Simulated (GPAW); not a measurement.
# The Si K absorption edge of CaSi₂ in polarised light

CaSi₂ (space group R3̄m, No. 166), with a = 3.838 Å and c = 15.836 Å. The absorbing Si atom has three Si at 2.41 Å as nearest neighbours. The Si K edge was computed with LDA in GPAW, from dipole transitions into the empty bands. One of the 12 atoms of the repeated cell carries a core hole, and the excited electron sits in the lowest empty state. The lines are broadened by a Gaussian of 0.9 eV full width that widens to 3.5 eV at 25 eV.

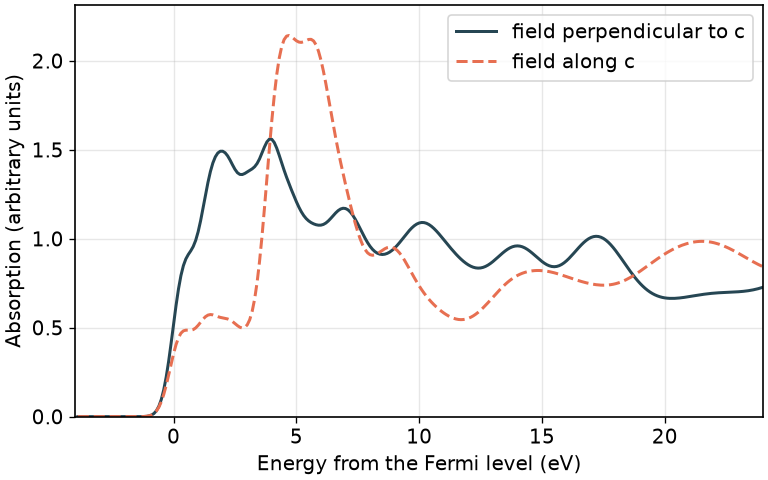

The highest maximum belongs to the field along c, at 4.7 eV; the curve for the field perpendicular to c peaks at 3.9 eV with 73 % of that height. Over the first 5 eV the field perpendicular to c meets 1.4 times the absorption of the field along c. At a K edge the field picks out the empty p states that point along it, so the difference shows how these are oriented. The curves are means over the equivalent atoms of the cell. The cell is small for a core hole: its images are 6.9 Å away. The cell is a computed one, so distances may differ a little from measured ones.

What the underlying runs cost (GPAW, LDA, CaSi2, cutoff 430 eV), all on 4 MPI ranks of Arm Neoverse V2, shared host:

| run | atoms | k-mesh | spectrum's k-mesh | empty bands | core hole | wall time |
| --- | --- | --- | --- | --- | --- | --- |
| SCF | 3 | 8×8×8 | – | – | – | 20 s |
| core-level spectrum | 12 | 3×3×3 | 4×4×4 | 163 | XCH | 3.3 min |
